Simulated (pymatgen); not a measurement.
# Li₂TiO₃ seen with X-rays and with neutrons

Li₂TiO₃, orthorhombic, space group Immm (No. 71); a = 2.947 Å, b = 3.987 Å and c = 9.073 Å (computed by DFT). The two patterns below are simulations from the same structure, for Co Kα₁ radiation (1.7890 Å) and neutrons of 2.41 Å (without magnetic scattering). The axis d doesn’t depend on the wavelength, so lines of the same planes stand at the same place.

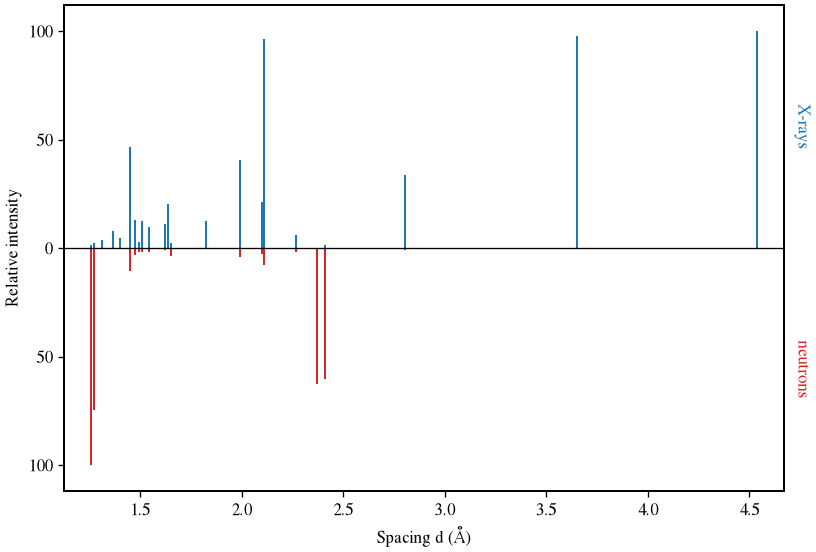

In the range that both cover, (002) (d = 4.537 Å) is the strongest line with X-rays and (213) (d = 1.257 Å) with neutrons. (213) goes from 1 % with X-rays to 100 % with neutrons. (103) goes from 96 % with X-rays to 8 % with neutrons. X-rays scatter from electrons, so Ti with 22 of them outweighs Li with 3, and the atoms' scattering falls off towards small d. Neutrons scatter from nuclei, without such a fall-off, and with scattering lengths that have nothing to do with the number of electrons: −3.4 fm for Ti, 5.8 fm for O and −1.9 fm for Li. The negative sign of Ti and Li means a phase opposite to that of the other nuclei. Both patterns are scaled to their strongest line in the range shown; lines under about 1 % are missing. The structure is taken as given: this run doesn't tell whether it is the form that the compound takes at room conditions.

Wall times of the underlying runs (pymatgen, Li2TiO3), all on 1 thread of Arm Neoverse V2, shared host:

| run | wall time |
| --- | --- |
| X-ray powder pattern | 1.7 s |
| neutron powder pattern | 1.7 s |
